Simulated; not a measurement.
# Electronic density of states of 1T-TaS₂ monolayer compressed by 3 %

1T-TaS₂ monolayer compressed by 3 %, a = 3.250 Å in the plane. Calculated with the PBEsol functional (a plane-wave cutoff of 420 eV and 12 × 12 × 1 k-points). The curves are smoothed (Gaussian, σ = 0.19 eV). Zero is the Fermi level. Much of the empty weight without a curve is what the projection leaves unassigned; the run counts them as Ta 6p, though other empty shells have a part in them.

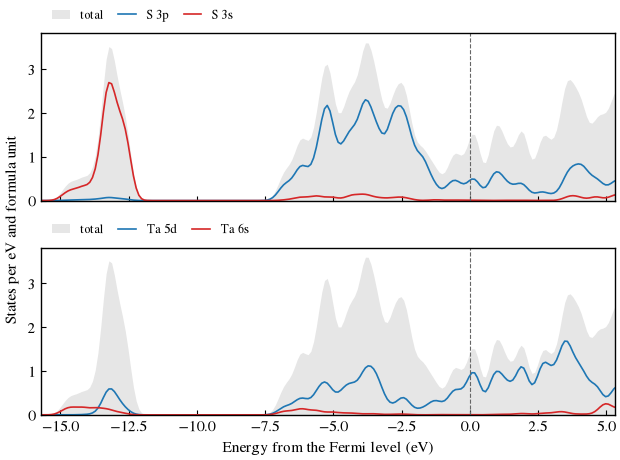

At the Fermi level the density of states is 1.4 states per eV and formula unit, mainly Ta 5d (63 %) with S 3p (32 %). That is read off the smoothed curve; the run's unsmoothed value, 1.6, hangs more on the mesh. The Fermi level lies at a peak of the curve, which within 1.5 eV falls to 0.61 below and 0.87 above. From the Fermi level filled states run without a break down to −7.2 eV; the lowest 1 eV of this range is a mix of S 3p (55 %), Ta 5d (28 %) and Ta 6s (11 %). The tallest filled peak in the plot stands near −3.8 eV and is mostly S 3p (64 %) with Ta 5d (29 %).

Spin–orbit coupling is left out; with Ta it would split and shift some states. The real material distorts into a charge-density wave below some temperature, which this small cell can't hold.

Measured cost: 21 s on 4 threads of Intel Xeon at 2.50GHz (Skylake/Cascade Lake), shared host (SCF, states at listed k-points and DOS, PBEsol, spin-polarised, TaS2, 3 atoms, k-mesh 12×12×1, cutoff 420 eV).
